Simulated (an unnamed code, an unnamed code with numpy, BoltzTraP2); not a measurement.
# Band extrema and thermoelectric coefficients of BaTe, part 3 of 3

Aim: where do the bands of BaTe have their extrema, how heavy are electrons and holes, and what Seebeck coefficient follows?

unnamed code; DFT PBE, scalar-relativistic, plane waves, PAW.

So far, gap on the ground-state mesh (eV): step 2 (a first look on a coarse mesh) 1.42; step 3 (relaxing cell and atoms, k-mesh 8×8×8, smearing width 0.02 eV) 1.66; step 7 (k-mesh 8×8×8, smearing width 0.01 eV, other band count) 1.66.

The database entry behind the starting cell differs from later determinations by our own check (about 2.5 % short), so it need not match the best structure at ambient conditions.

## (9) The same bands in BoltzTraP2 (continued)

Resolved: 1.6 or more steps of the interpolation mesh to the thermal or Fermi wavevector, and some 400 points in the thermal shell; interpolated between the rows of .condtens and .halltens to the stated doping; x, y and z agree. Transport, by row:

```
T (K)  doping (cm^-3, + holes)  mu - E_VBM (eV)  S x (uV/K)  sigma/tau x (1/(Ω m s))  kappa_e/tau x (W/(m K s))  R_H xyz, B along z (cm³/C)  resolved by the mesh
  300                 -1.00e21            1.996       -28.7                  6.20e19                    4.45e14                    -0.00549                   yes
  300                 -3.00e20            1.811       -67.4                  2.01e19                    1.36e14                     -0.0182                   yes
  300                 -1.00e20            1.725      -124.1                  6.80e18                    4.32e13                     -0.0553                    no
  300                 -3.00e19            1.671        -208                  2.08e18                    1.22e13                      -0.183                   yes
  300                 -1.00e19            1.635      -296.9                  6.99e17                    3.93e12                      -0.546                   yes
  300                 -1.00e18            1.573      -492.9                  7.01e16                    3.85e11                       -5.47                   yes
  300                  1.00e18           0.0989       562.4                  4.06e16                    2.42e11                         6.9                   yes
  300                  1.00e19           0.0378       366.2                  4.06e17                    2.42e12                       0.683                   yes
  300                  3.00e19           0.0059       275.9                  1.22e18                    7.23e12                       0.223                   yes
  300                  1.00e20          -0.0361         183                  4.08e18                    2.42e13                      0.0636                   yes
  300                  3.00e20          -0.0915       108.6                  1.20e19                    7.55e13                      0.0195                   yes
  300                  1.00e21          -0.1939        56.5                  3.52e19                    2.54e14                     0.00567                   yes
  600                 -1.00e21            1.989       -60.1                  6.13e19                    8.41e14                    -0.00551                   yes
  600                 -3.00e20            1.797      -121.7                  1.98e19                    2.43e14                     -0.0183                   yes
  600                 -1.00e20            1.696      -198.7                  6.70e18                    7.79e13                      -0.055                   yes
  600                 -3.00e19            1.617      -294.9                  2.03e18                    2.29e13                      -0.183                   yes
  600                 -1.00e19            1.556      -387.3                  6.78e17                    7.55e12                      -0.549                   yes
  600                 -1.00e18            1.434      -584.6                  6.79e16                    7.51e11                       -5.49                   yes
  600                  1.00e18           0.2607       662.5                  3.84e16                    4.50e11                        6.18                   yes
  600                  1.00e19           0.1407       464.7                  3.84e17                    4.52e12                       0.617                   yes
  600                  3.00e19           0.0819       371.3                  1.15e18                    1.36e13                       0.205                   yes
  600                  1.00e20            0.013       271.5                  3.80e18                    4.57e13                      0.0605                   yes
  600                  3.00e20          -0.0613       187.5                  1.11e19                    1.40e14                      0.0197                   yes
  600                  1.00e21          -0.1726       117.2                  3.34e19                    4.67e14                     0.00577                   yes
  900                 -1.00e21            1.977         -89                  6.04e19                    1.19e15                    -0.00551                   yes
  900                 -3.00e20            1.772        -163                  1.93e19                    3.41e14                     -0.0183                   yes
  900                 -1.00e20             1.65      -247.2                  6.55e18                    1.10e14                      -0.055                   yes
  900                 -3.00e19            1.544      -346.8                  1.98e18                    3.27e13                      -0.183                   yes
  900                 -1.00e19            1.455      -440.3                  6.61e17                    1.09e13                       -0.55                   yes
  900                 -1.00e18            1.274      -638.1                  6.61e16                    1.08e12                        -5.5                   yes
  900                  1.00e18           0.4512       730.7                  3.46e16                    6.25e11                         6.1                   yes
  900                  1.00e19           0.2721       532.7                  3.45e17                    6.21e12                        0.61                   yes
  900                  3.00e19           0.1856       438.8                  1.03e18                    1.86e13                       0.203                   yes
  900                  1.00e20           0.0879       337.7                  3.41e18                    6.19e13                      0.0606                   yes
  900                  3.00e20          -0.0088       250.1                  9.98e18                    1.84e14                        0.02                   yes
  900                  1.00e21           -0.136       167.9                  3.07e19                    5.78e14                     0.00595                   yes
```

Where its mesh resolves the carriers it lies within 3 µV/K of the own sums, in the mean over directions.

## (10) Transport again, with the gap or the interpolation changed

Another number of star functions tests whether the interpolation has settled.

This step: DFT PBE, scalar-relativistic, plane waves, PAW (unnamed code with numpy post-processing).

Numbers from this step:

* hole density-of-states mass at 300 K: 1.49 m_e, all valleys
* electron density-of-states mass at 300 K: 0.978 m_e, all valleys; rough where light

Mean of the diagonal. The Seebeck coefficient by n-type doping:

```csv
n-type doping (cm^-3),300 K (μV/K),600 K (μV/K),900 K (μV/K)
1.0e17,-691,-784,-834
1.0e18,-493,-586,-638
3.0e18,-399,-491,-544
1.0e19,-298,-388,-441
3.0e19,-210,-296,-347
1.0e20,-126,-199,-247
3.0e20,-67.8,-122,-163
1.0e21,-30,-60.2,-88.9
```

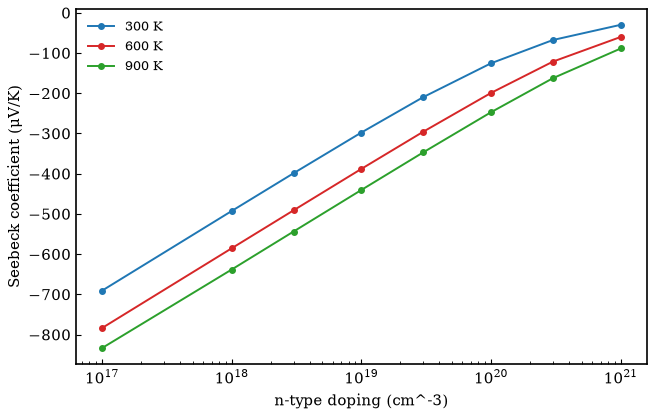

Seebeck coefficient against n-type doping.

Mean of the diagonal. Table of Seebeck coefficient by p-type doping:

```csv
p-type doping (cm^-3),300 K (μV/K),600 K (μV/K),900 K (μV/K)
1.0e17,759,860,918
1.0e18,560,662,730
3.0e18,466,567,636
1.0e19,364,464,532
3.0e19,273,370,438
1.0e20,181,271,337
3.0e20,108,187,250
1.0e21,56.9,117,168
```

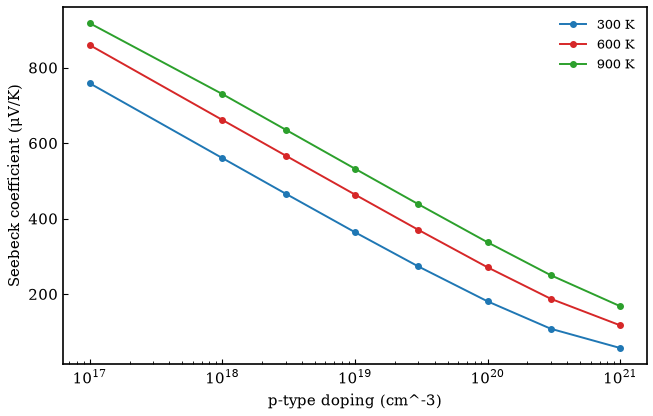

Seebeck coefficient against p-type doping.

Settings: bands on 16×16×16 points, 404 star functions (2 a point), sums on 72×72×72; no shift of the gap.

For p-type 1e18 cm⁻³ at 900 K the Seebeck coefficient goes from 730 to 730 µV/K.

## (11) Outcome

| Item | Value |
| --- | --- |
| gap | 1.655 eV, indirect |
| valence-band maximum | Γ |
| conduction-band minimum | X |
| electron masses (mₑ) | 0.282, 0.282, 1.33 |
| electron valleys | 3 |
| hole masses along [100], from the top branch down (mₑ) | 1.34, 1.34, 0.163 |
| hole masses along [111], from the top branch down (mₑ) | 0.597, 0.597, 0.235 |
| Seebeck coefficient at 300 K, n-type 1e19 cm⁻³ (x, y, z) | -298, -298, -298 µV/K |
| Seebeck coefficient at 300 K, p-type 1e19 cm⁻³ (x, y, z) | 364, 364, 364 µV/K |

What this shows: BaTe has an indirect gap of 1.66 eV at this level, from Γ to X, with conductivity masses of 0.38 mₑ (from the curvature) for electrons and 0.68 mₑ (thermal average) for holes. The conduction valley is strongly anisotropic: its heaviest mass is 4.7 times its lightest. The valence top is 3-fold degenerate, so holes have several branches whose masses depend on direction. Spin–orbit coupling, left out here, would split a branch off, which lowers the hole density of states and the p-type Seebeck coefficient. At 1e20 cm⁻³ and 300 K the power factor over τ is larger for holes, by a factor of 1.3; equal relaxation times are assumed, which favours heavy bands. BoltzTraP2 and the finer own interpolation differ by 0 µV/K in the median over 35 shared points, 2 at most. Between 1e17 and 1e18 cm⁻³ the Seebeck coefficient of holes falls by 198 µV/K, the (k/e) ln 10 = 198 µV/K a decade of a non-degenerate gas. The Lorenz number goes from 1.94 there (1.86 for one parabolic band at constant τ) to 2.37 at 1e21 cm⁻³, near the degenerate limit of 2.44, in 1e-8 V²/K². Semilocal functionals usually give gaps that are too small, and light masses that are too light along with them. Spin–orbit coupling is left out, which can shift and split bands of the heavier elements.

Wall times in the study that this comes from, which may hold more runs than are used here (PBE, BaTe, 2 atoms), all on 2 threads of Arm Neoverse V2, shared host:

| program | run | k-mesh | cutoff | dense mesh | wall time |
| --- | --- | --- | --- | --- | --- |
| unnamed code | cell relaxation | 8×8×8 | 420 eV | – | 3.6 s |
| unnamed code | SCF, dense-mesh levels and bands, from a saved state | 8×8×8 | 420 eV | 16×16×16 | 7.5 s |
| BoltzTraP2 | BoltzTraP2 interpolation and integration | – | – | 16×16×16 | 4.8 s |

[Launcher and loader lines and one remark on files are left out of these logs.]

[Logs are printed without paths, hosts, clocks, repeated set-up lines and the standing remarks that a program may print on its own settings, such as how far it seeks lower states.]

[Hosts, paths, dates, database ids (printed as entryN), source tags and the programs' standing remarks are cut or masked in the printed files.]
